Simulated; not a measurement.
## Run report: ZnNi, geometry relaxation

System: ZnNi (Pm-3m, 2 atoms in the cell).
Method: DFT LDA, scalar-relativistic, plane waves, PAW, no spin polarisation.

The structure derives from an entry of the Crystallography Open Database. Figures and captions count atoms from 1; the log counts them from 0 in places.

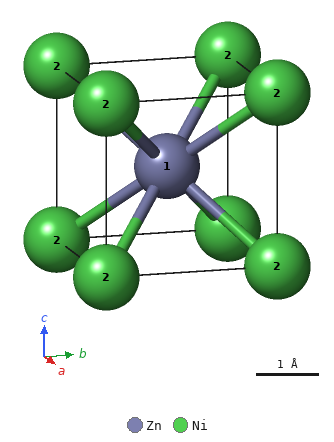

**Figure 1.** The input geometry (ball-and-stick view of the cell of the calculation, seen slightly off an axis; atoms are numbered from 1 in the order of the input). An atom can appear more than once, as a periodic image. Near neighbours in the periodic cell (some may lie outside the picture): Zn has 8 Ni at 2.52 Å; Ni has 8 Zn at 2.52 Å.

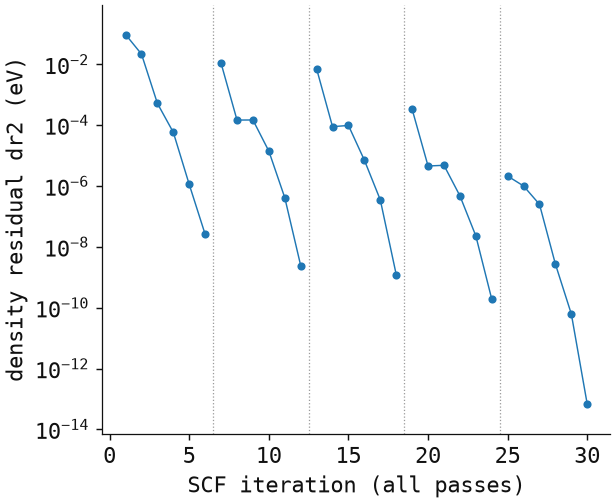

**Figure 2.** Convergence of the self-consistent field: density residual dr2 against the SCF iteration. The dotted lines part the SCF passes of the relaxation: geometry steps, rejected trials and re-solves on a re-selected basis. The 5 passes take 6 iterations each, 30 in all.

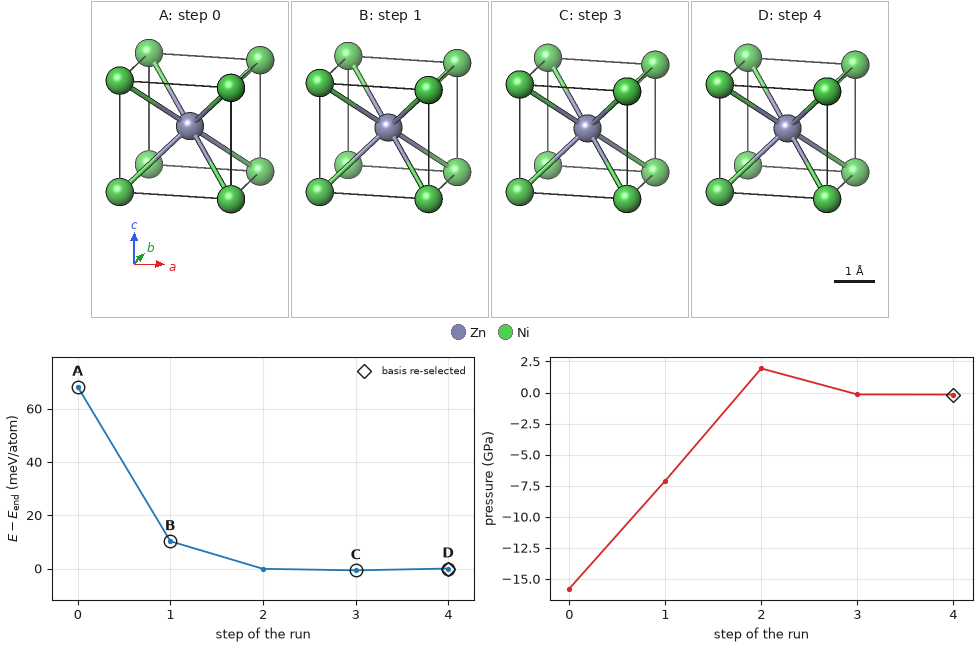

**Figure 3.** Frames of the relaxation (ball-and-stick view of the cell of the calculation, seen slightly off an axis) above the curves, on which the letters mark them (the first geometry is step 0 here and step 1 in the log).

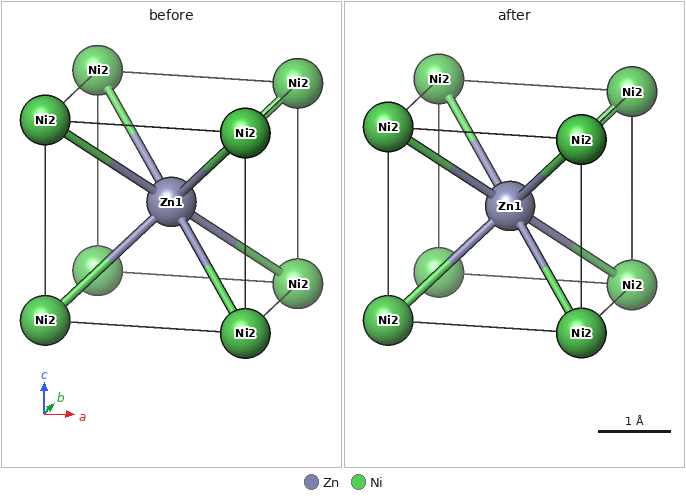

**Figure 4.** Before (left) and after (right) the relaxation, at one scale (ball-and-stick view of the cell of the calculation, seen slightly off an axis). No atom moves by more than 0.005 Å relative to the cell. The volume changes by −10.1 %, with a = b = c 2.908 → 2.807 Å (−3.5 %). Among the contacts that change: Zn1–Ni2 2.519 → 2.431 Å. The space group stays Pm-3m (No. 221). Over 3 geometry steps the energy falls by 68.9 meV per atom. All forces vanish by symmetry, so only the cell relaxes. The pressure goes from −15.78 to −0.16 GPa. A last SCF at the same geometry on a re-selected plane-wave basis shifts the energy by +0.7 meV per atom. (Atoms are counted from 1 in the order of the input.)

These pictures come from the run below.

Input file:
```yaml
crystal:
  lattice:
    - [2.9083, 0.0, 0.0]
    - [0.0, 2.9083, 0.0]
    - [0.0, 0.0, 2.9083]
  atoms:
    - { symbol: Zn, position: [0.5, 0.5, 0.5] }
    - { symbol: Ni, position: [0.0, 0.0, 0.0] }
basis:
  ecutwfc: 420
kpoints:
  mp_grid: { grid: [8, 8, 8] }
hamiltonian:
  xc: lda
scf:
  occupations: { method: gaussian, width: 0.1 }
output:
  forces: true
  stress: true
  eigenvalues: true
relax:
  adjacent_minimum: "off"
  f_tol: 0.05
  max_steps: 80
  cell: { stress_tol: 0.5 }
```

Launch command:
```bash
dft run input.yaml --threads 1 --pin off --max-ram 3072MiB --backend cpu --events-out ev --progress --plain --runs-dir out
```

The program's output:
```
Engine: dft, aarch64-unknown-linux-gnu
Pseudopotentials: kind: paw
Pseudopotential: Zn, paw, valence charge 12, recommended cutoff 420 eV (normal), Zn.paw
Pseudopotential: Ni, paw, valence charge 18, recommended cutoff 420 eV (normal), Ni.paw
Functional definition: SPW92
  exchange = slater_x
  correlation = pw_c
Crystal: 2 atoms, lattice volume = 24.599 Å³
Basis set: ecut = 420 eV, 461 PW (Γ)
Bands: 19, of which v1, the nominal top of the filled ones, is band 15 counted from 1 (14 counted from 0)
Symmetry: 48 space group operations
Space group: Pm-3m (ITA 221), of the structure as read, at distance tolerance 2.9e-5 Å
k-points: 35 of 512
Non-local potential: Zn, projectors of the file, l = 0: 2, l = 1: 2, l = 2: 3, l = 3: 1
Non-local potential: Ni, projectors of the file, l = 0: 3, l = 1: 2, l = 2: 3, l = 3: 1
PAW form: soft (Blöchl's): semilocal exchange-correlation on the pseudo side does not see the compensation charge
PAW frozen core: Zn, regenerated for the run's functional, and the local potential with it (the file was generated under x = pbe(κ = 0.804, μ = 0.2195149727645171), c = pbe(β = 0.06672455060314922))
PAW frozen core: Ni, regenerated for the run's functional, and the local potential with it (the file was generated under x = pbe(κ = 0.804, μ = 0.2195149727645171), c = pbe(β = 0.06672455060314922))
PAW one-centre angular grid: Zn, 590 points (default); XC on 64 Gauss nodes
PAW one-centre angular grid: Ni, 590 points (default); XC on 64 Gauss nodes
Initial density: superposition of atomic densities (neutral atoms: chi_scale 0, normalization atom), corrected by the library's trained network
Initial wavefunctions: pseudopotential atomic-orbital guess
Functional: x = slater, c = lda
SCF iter   1: F=—  HF=-9020.079046 eV  |F-HF|=—  |Δ(HF+E_count)|=         —  Δρ=2.61e-2  dr2=9.53e-2  ethr=1.77e-3  ⟨swp⟩=4.9  Hψ=2917  notcnv=0
preconditioner: auto → none  [metal: Δε(μ)=0.038 eV  Ē_g=11.069 eV  σ=0.100 eV  W_gap=0.21  n_scr=6 (ndim 8)  ℏωp=35.1 eV  f_vac=0.000  D(μ)=2.00/eV (n_scr^D=26)  sad-step TF]
SCF iter   2: F=—  HF=-9020.069787 eV  |F-HF|=—  |Δ(HF+E_count)|=   9.26e-3  Δρ=1.17e-2  dr2=2.17e-2  ethr=3.18e-4  ⟨swp⟩=2.0  Hψ=1051  notcnv=0  defer=5
SCF iter   3: F=—  HF=-9020.067813 eV  |F-HF|=—  |Δ(HF+E_count)|=   1.97e-3  Δρ=2.17e-3  dr2=5.19e-4  ethr=7.23e-5  ⟨swp⟩=1.3  Hψ=693  notcnv=0  defer=5
SCF iter   4: F=—  HF=-9020.067582 eV  |F-HF|=—  |Δ(HF+E_count)|=   2.31e-4  Δρ=6.49e-4  dr2=5.79e-5  ethr=1.73e-6  ⟨swp⟩=2.1  Hψ=1006  notcnv=0  defer=5
SCF iter   5: F=—  HF=-9020.067551 eV  |F-HF|=—  |Δ(HF+E_count)|=   3.10e-5  Δρ=1.28e-4  dr2=1.12e-6  ethr=1.93e-7  ⟨swp⟩=2.0  Hψ=870  notcnv=0  defer=5
SCF iter   6: F=-9020.067550 eV  HF=-9020.067550 eV  |F-HF|=2.89e-8  |Δ(HF+E_count)|=   7.31e-7  Δρ=1.82e-5  dr2=2.57e-8  ethr=3.33e-10  ⟨swp⟩=6.7  Hψ=3427  notcnv=0
SCF 1 converged in 6 iterations: F = -9020.067550 eV  dr2 = 2.57e-8
  greatest PAW one-centre occupation: 1.002 electrons in one spin orbital (limit 2), on the Ni atom at site 1 (counted from 0), in its partial waves of l = 1
relax step   1: F+E_penalty+E_count = -9020.06754996 eV  Δ(F+E_penalty+E_count) = +0.000e0 eV  max|allowed force component| = 8.572e-29 eV/Å  Δτ_max = 0.0000 Å  P = -15.780 GPa  Ω = 24.599 Å³  (6 SCF iters, dr2 threshold 1.00e-7 eV, accepted)
Crystal: 2 atoms, lattice volume = 23.030 Å³
Initial density: handed on by an earlier stage of this run
Initial wavefunctions: those handed on with the density
iter 1 solved again at ethr=3.50e-5 eV; its pass at ethr=3.10e-3 eV (dr2=1.05e-2 eV) is discarded
SCF iter   1: F=—  HF=-9020.187436 eV  |F-HF|=—  |Δ(HF+E_count)|=         —  Δρ=7.87e-3  dr2=1.08e-2  ethr=3.50e-5  ⟨swp⟩=1.7  Hψ=3796  notcnv=0
preconditioner: auto → none  [metal: Δε(μ)=0.011 eV  Ē_g=11.563 eV  σ=0.100 eV  W_gap=0.06  n_scr=6 (ndim 8)  ℏωp=36.3 eV  f_vac=0.000  D(μ)=1.76/eV (n_scr^D=18)]
SCF iter   2: F=—  HF=-9020.183973 eV  |F-HF|=—  |Δ(HF+E_count)|=   3.46e-3  Δρ=1.31e-3  dr2=1.47e-4  ethr=3.50e-5  ⟨swp⟩=2.0  Hψ=1171  notcnv=0
SCF iter   3: F=—  HF=-9020.183551 eV  |F-HF|=—  |Δ(HF+E_count)|=   4.22e-4  Δρ=8.36e-4  dr2=1.48e-4  ethr=4.89e-7  ⟨swp⟩=2.3  Hψ=1093  notcnv=0
SCF iter   4: F=—  HF=-9020.183491 eV  |F-HF|=—  |Δ(HF+E_count)|=   5.96e-5  Δρ=2.62e-4  dr2=1.40e-5  ethr=4.89e-7  ⟨swp⟩=2.3  Hψ=832  notcnv=0
SCF iter   5: F=—  HF=-9020.183485 eV  |F-HF|=—  |Δ(HF+E_count)|=   5.52e-6  Δρ=4.88e-5  dr2=4.14e-7  ethr=4.68e-8  ⟨swp⟩=2.1  Hψ=913  notcnv=0
SCF iter   6: F=-9020.183486 eV  HF=-9020.183486 eV  |F-HF|=3.21e-9  |Δ(HF+E_count)|=   1.50e-7  Δρ=5.27e-6  dr2=2.42e-9  ethr=6.67e-10  ⟨swp⟩=5.9  Hψ=3190  notcnv=0
SCF 2 converged in 6 iterations: F = -9020.183486 eV  dr2 = 2.42e-9
relax step   2: F+E_penalty+E_count = -9020.18348563 eV  Δ(F+E_penalty+E_count) = -1.159e-1 eV  max|allowed force component| = 1.676e-30 eV/Å  Δτ_max = 0.0000 Å  P = -7.099 GPa  Ω = 23.030 Å³  energy of the carried Pulay correction = +9.018e-4 eV  (6 SCF iters, dr2 threshold 2.00e-7 eV, accepted)
Crystal: 2 atoms, lattice volume = 21.889 Å³
Basis set: ecut = 420 eV, 437 PW (Γ)
iter 1 solved again at ethr=2.31e-5 eV; its pass at ethr=3.10e-3 eV (dr2=6.92e-3 eV) is discarded
SCF iter   1: F=—  HF=-9020.206805 eV  |F-HF|=—  |Δ(HF+E_count)|=         —  Δρ=6.47e-3  dr2=7.10e-3  ethr=2.31e-5  ⟨swp⟩=1.7  Hψ=3865  notcnv=0
preconditioner: auto → none  [metal: Δε(μ)=0.047 eV  Ē_g=12.003 eV  σ=0.100 eV  W_gap=0.26  n_scr=6 (ndim 8)  ℏωp=37.2 eV  f_vac=0.000  D(μ)=1.71/eV (n_scr^D=18)]
SCF iter   2: F=—  HF=-9020.204511 eV  |F-HF|=—  |Δ(HF+E_count)|=   2.29e-3  Δρ=1.06e-3  dr2=8.92e-5  ethr=2.31e-5  ⟨swp⟩=2.0  Hψ=1161  notcnv=0
SCF iter   3: F=—  HF=-9020.204225 eV  |F-HF|=—  |Δ(HF+E_count)|=   2.86e-4  Δρ=6.92e-4  dr2=9.77e-5  ethr=2.97e-7  ⟨swp⟩=2.5  Hψ=1162  notcnv=0
SCF iter   4: F=—  HF=-9020.204187 eV  |F-HF|=—  |Δ(HF+E_count)|=   3.84e-5  Δρ=1.87e-4  dr2=7.07e-6  ethr=2.97e-7  ⟨swp⟩=2.1  Hψ=842  notcnv=0
SCF iter   5: F=—  HF=-9020.204185 eV  |F-HF|=—  |Δ(HF+E_count)|=   1.61e-6  Δρ=5.32e-5  dr2=3.50e-7  ethr=2.36e-8  ⟨swp⟩=2.1  Hψ=970  notcnv=0
SCF iter   6: F=-9020.204185 eV  HF=-9020.204185 eV  |F-HF|=1.57e-9  |Δ(HF+E_count)|=   1.79e-7  Δρ=3.80e-6  dr2=1.23e-9  ethr=6.67e-10  ⟨swp⟩=5.9  Hψ=3193  notcnv=0
SCF 3 converged in 6 iterations: F = -9020.204185 eV  dr2 = 1.23e-9
relax step   3: F+E_penalty+E_count = -9020.20418527 eV  Δ(F+E_penalty+E_count) = -2.070e-2 eV  max|allowed force component| = 3.320e-30 eV/Å  Δτ_max = 0.0000 Å  P = +1.937 GPa  Ω = 21.889 Å³  energy of the carried Pulay correction = +1.596e-3 eV  (6 SCF iters, dr2 threshold 2.00e-7 eV, accepted)
Crystal: 2 atoms, lattice volume = 22.124 Å³
iter 1 solved again at ethr=1.08e-6 eV; its pass at ethr=3.10e-3 eV (dr2=3.24e-4 eV) is discarded
SCF iter   1: F=—  HF=-9020.205463 eV  |F-HF|=—  |Δ(HF+E_count)|=         —  Δρ=1.38e-3  dr2=3.33e-4  ethr=1.08e-6  ⟨swp⟩=2.2  Hψ=3617  notcnv=0
preconditioner: auto → none  [metal: Δε(μ)=0.046 eV  Ē_g=11.979 eV  σ=0.100 eV  W_gap=0.26  n_scr=6 (ndim 8)  ℏωp=37.0 eV  f_vac=0.000  D(μ)=1.76/eV (n_scr^D=18)]
SCF iter   2: F=—  HF=-9020.205359 eV  |F-HF|=—  |Δ(HF+E_count)|=   1.04e-4  Δρ=2.41e-4  dr2=4.54e-6  ethr=1.08e-6  ⟨swp⟩=2.0  Hψ=876  notcnv=0
SCF iter   3: F=—  HF=-9020.205333 eV  |F-HF|=—  |Δ(HF+E_count)|=   2.59e-5  Δρ=1.52e-4  dr2=4.79e-6  ethr=1.51e-8  ⟨swp⟩=2.4  Hψ=1077  notcnv=0
SCF iter   4: F=—  HF=-9020.205332 eV  |F-HF|=—  |Δ(HF+E_count)|=   1.77e-6  Δρ=4.78e-5  dr2=4.77e-7  ethr=1.51e-8  ⟨swp⟩=2.3  Hψ=856  notcnv=0
iter 5 did not close the SCF: its close was put off for the readings that it lacked (scf_convergence_deferred on its scf_iter line)
SCF iter   5: F=-9020.205331 eV  HF=-9020.205331 eV  |F-HF|=1.56e-8  |Δ(HF+E_count)|=   1.29e-7  Δρ=1.28e-5  dr2=2.30e-8  ethr=1.59e-9  ⟨swp⟩=2.1  Hψ=931  notcnv=0
SCF iter   6: F=-9020.205331 eV  HF=-9020.205331 eV  |F-HF|=2.40e-10  |Δ(HF+E_count)|=   9.81e-9  Δρ=1.30e-6  dr2=1.92e-10  ethr=7.67e-11  ⟨swp⟩=2.7  Hψ=2505  notcnv=0
SCF 4 converged in 6 iterations: F = -9020.205331 eV  dr2 = 1.92e-10
relax step   4: F+E_penalty+E_count = -9020.20533145 eV  Δ(F+E_penalty+E_count) = -1.146e-3 eV  max|allowed force component| = 1.874e-30 eV/Å  Δτ_max = 0.0000 Å  P = -0.154 GPa  Ω = 22.124 Å³  energy of the carried Pulay correction = +1.450e-3 eV  (6 SCF iters, dr2 threshold 2.00e-7 eV, accepted)
Initial wavefunctions: pseudopotential atomic-orbital guess (no wavefunctions were taken with the density)
iter 1 solved again at ethr=1.80e-7 eV; its pass at ethr=3.10e-3 eV (dr2=5.40e-5 eV) is discarded
SCF iter   1: F=—  HF=-9020.203985 eV  |F-HF|=—  |Δ(HF+E_count)|=         —  Δρ=2.10e-4  dr2=2.12e-6  ethr=1.80e-7  ⟨swp⟩=3.2  Hψ=4840  notcnv=0
preconditioner: auto → none  [metal: Δε(μ)=0.045 eV  Ē_g=11.967 eV  σ=0.100 eV  W_gap=0.25  n_scr=6 (ndim 8)  ℏωp=37.0 eV  f_vac=0.000  D(μ)=1.75/eV (n_scr^D=18)]
SCF iter   2: F=—  HF=-9020.203984 eV  |F-HF|=—  |Δ(HF+E_count)|=   1.48e-6  Δρ=1.20e-4  dr2=1.00e-6  ethr=7.08e-9  ⟨swp⟩=2.3  Hψ=1087  notcnv=0
SCF iter   3: F=—  HF=-9020.203984 eV  |F-HF|=—  |Δ(HF+E_count)|=   2.69e-7  Δρ=4.45e-5  dr2=2.49e-7  ethr=3.34e-9  ⟨swp⟩=2.0  Hψ=886  notcnv=0
SCF iter   4: F=—  HF=-9020.203984 eV  |F-HF|=—  |Δ(HF+E_count)|=   1.59e-7  Δρ=5.77e-6  dr2=2.70e-9  ethr=8.31e-10  ⟨swp⟩=2.0  Hψ=932  notcnv=0
iter 5 did not close the SCF: its close was put off for the readings that it lacked (scf_convergence_deferred on its scf_iter line)
SCF iter   5: F=-9020.203984 eV  HF=-9020.203984 eV  |F-HF|=2.00e-10  |Δ(HF+E_count)|=  9.02e-10  Δρ=8.89e-7  dr2=6.20e-11  ethr=9.01e-12  ⟨swp⟩=2.3  Hψ=1139  notcnv=0
SCF iter   6: F=-9020.203984 eV  HF=-9020.203984 eV  |F-HF|=1.82e-12  |Δ(HF+E_count)|=  3.09e-11  Δρ=3.55e-8  dr2=6.67e-14  ethr=1.00e-12  ⟨swp⟩=3.0  Hψ=2500  notcnv=0
SCF 5 converged in 6 iterations: F = -9020.203984 eV  dr2 = 6.67e-14
relax step   5: F+E_penalty+E_count = -9020.20398387 eV  Δ(F+E_penalty+E_count) = +1.348e-3 eV  max|allowed force component| = 3.533e-30 eV/Å  Δτ_max = 0.0000 Å  P = -0.163 GPa  Ω = 22.124 Å³  stress off target by 1.63e-1 GPa  SCF on the basis re-selected at this cell (its energy is not comparable with the rows above)  (6 SCF iters)
basis re-selected at this cell: Δ(F+E_penalty+E_count) = +1.348e-3 eV, ΔP = -0.008 GPa vs the last step (what re-selecting the basis moved, of the pressure what is left beyond the Pulay correction that the steps carried, after the strain that the cell walked since its last selection, with what the two solves' SCF thresholds leave and, on support functions, any second-order correction that the steps lacked; it is no measure of the basis error at this ecutwfc). This SCF's stress stands 1.63e-1 GPa from its target on what of the cell is left free (relax.cell.stress_tol is 5.00e-1 GPa) and its largest allowed force component is 3.53e-30 eV/Å (relax.f_tol is 5.00e-2 eV/Å): within both
SCF converged after 6 iterations
Free energy (F): -9020.203984 eV
Harris-Foulkes:  -9020.203984 eV  (|F-HF|=1.82e-12)
Internal energy: -9020.195212 eV  (E = F + TS)
E sigma→0 (E₀):  -9020.199598 eV
Entropy (-TS):   -0.008772 eV (-4.386 meV/atom)
Fermi energy:    16.314157 eV
--- Per-component energies (eV) ---
  E_band       = -197.052740
  E_kinetic    = 420.322466
  E_local      = -4941.091678  (includes V_loc(G=0)·N_el)
  E_nonlocal   = 1255.254808
  E_hartree    = 2079.342537
  E_xc         = -222.861092
  E_vxc        = -166.458954  (∫ρ·V_xc dr)
  E_paw        = -3319.095422  (= ΣΔE_a)
  E_vpaw       = -923.764498  (= ΣTr[D̂ρ^β])
  E_aug_tail   = 0.000044  (compensation charges beyond the density's cutoff)
  E_ewald      = -4294.058137
  E_core_change = 1.991262  (= ΣΔE_core)
  E_smearing   = -0.008772  (= −TS)
  E_closure    = -0.000000  (closes the sum)
  Σ components = -9020.203984   (vs F -9020.203984, Δ=0.00e0)
--- Forces (eV/Å), atoms counted from 1 ---
  atom   1  Zn    -0.00000000     0.00000000    -0.00000000
  atom   2  Ni    -0.00000000     0.00000000     0.00000000
  max |Σ_I F_I| component: 7.66e-30 eV/Å
--- Stress (GPa, compression-positive) ---
       -0.162515      -0.000000      -0.000000
       -0.000000      -0.162515      -0.000000
       -0.000000      -0.000000      -0.162515
  P = ⅓ Tr σ = -0.1625 GPa (-1.625 kbar)
--- Band table (eV; the first three rows and the last of 35) ---
  k-point 0: bands = ["-85.8628", "-46.6942", "-46.6942", "-46.6942", "5.5950", "8.4344", "8.4344", "9.3823", "9.3823", "9.3823", "13.9717", "13.9717", "15.3668", "15.3668", "15.3668", "23.8660", "23.8660", "23.8660", "29.7171"]
  k-point 1: bands = ["-85.8625", "-46.6989", "-46.6938", "-46.6938", "5.9084", "8.4795", "8.5136", "9.3512", "9.3512", "9.3986", "13.9446", "13.9871", "15.2101", "15.2101", "15.3506", "21.7650", "24.3952", "24.3952", "29.8331"]
  k-point 2: bands = ["-85.8617", "-46.7104", "-46.6929", "-46.6929", "6.8015", "8.5913", "8.7399", "9.2767", "9.2767", "9.4384", "13.8726", "13.8763", "14.8718", "14.8718", "15.3109", "18.6642", "25.8430", "25.8430", "30.1905"]
  k-point 34: bands = ["-85.8562", "-46.7205", "-46.7205", "-46.7205", "8.6295", "8.6295", "8.6295", "9.7903", "9.7903", "12.7655", "12.7655", "12.7655", "15.7224", "15.7224", "21.5927", "22.0628", "22.0628", "22.0628", "22.6956"]
--- Relaxed structure (4 steps of the walk, 4 accepted, 1 SCFs on fresh bases) ---
  F+E_penalty+E_count = -9020.20398387 eV   max|allowed force component| = 3.533e-30 eV/Å   (the final SCF, on the basis selected at the relaxed cell)
  cell:  # Å, volume = 22.1236 Å³
    - [2.8072750894623946, -6.981496048403729e-34, 1.2839532962581572e-34]
    - [1.2839532962581571e-33, 2.8072750894623946, 1.925929944387236e-34]
    - [-1.925929944387236e-34, -1.2839532962581574e-34, 2.8072750894623946]
  atoms:
    - { symbol: Zn, position: [0.5, 0.5, 0.5] }
    - { symbol: Ni, position: [1.6555461475334934e-35, 3.3110922951344703e-35, -3.1055278026144304e-47] }
```

Trajectory as extended XYZ (Å, eV, eV/Å), 5 frames, from step=1 to step=5:
```
2
Lattice="2.9083 0.0000 0.0000 0.0000 2.9083 0.0000 0.0000 0.0000 2.9083" Properties=species:S:1:pos:R:3:forces:R:3 step=1 energy=-9020.06755 pressure_GPa=-15.78
Zn    1.4542    1.4542    1.4542    0.0000   0.0000   0.0000
Ni    0.0000    0.0000    0.0000    0.0000   0.0000   0.0000
2
Lattice="2.8451 0.0000 0.0000 0.0000 2.8451 0.0000 0.0000 0.0000 2.8451" Properties=species:S:1:pos:R:3:forces:R:3 step=2 energy=-9020.18349 pressure_GPa=-7.10
Zn    1.4225    1.4225    1.4225    0.0000   0.0000   0.0000
Ni    0.0000    0.0000    0.0000    0.0000   0.0000   0.0000
2
Lattice="2.7973 0.0000 0.0000 0.0000 2.7973 0.0000 0.0000 0.0000 2.7973" Properties=species:S:1:pos:R:3:forces:R:3 step=3 energy=-9020.20419 pressure_GPa=1.94
Zn    1.3986    1.3986    1.3986    0.0000   0.0000   0.0000
Ni    0.0000    0.0000    0.0000    0.0000   0.0000   0.0000
2
Lattice="2.8073 0.0000 0.0000 0.0000 2.8073 0.0000 0.0000 0.0000 2.8073" Properties=species:S:1:pos:R:3:forces:R:3 step=4 energy=-9020.20533 pressure_GPa=-0.15
Zn    1.4036    1.4036    1.4036    0.0000   0.0000   0.0000
Ni    0.0000    0.0000    0.0000    0.0000   0.0000   0.0000
2
Lattice="2.8073 0.0000 0.0000 0.0000 2.8073 0.0000 0.0000 0.0000 2.8073" Properties=species:S:1:pos:R:3:forces:R:3 step=5 energy=-9020.20398 pressure_GPa=-0.16
Zn    1.4036    1.4036    1.4036    0.0000   0.0000   0.0000
Ni    0.0000    0.0000    0.0000    0.0000   0.0000   0.0000
```

Results in brief:

```csv
quantity,value
outcome,converged
space group (tolerance 0.01 Å),Pm-3m (221)
electrons treated,30
free energy,−9020.2040 eV
Fermi energy,16.314 eV
gap on the k-point mesh,none (metallic)
pressure,−0.16 GPa
final volume,22.12 Å³
largest force (length of the vector) at the end,under 0.001 eV/Å
final cell,"a = 2.807 Å, b = 2.807 Å, c = 2.807 Å, α = 90.00°, β = 90.00°, γ = 90.00°"
hardware,"1 thread of Arm Neoverse V2, 24 GiB of memory available, shared host"
wall time,5.1 s
peak memory,0.28 GiB
```

The run has no spin polarisation, so a magnetic state may lie lower.
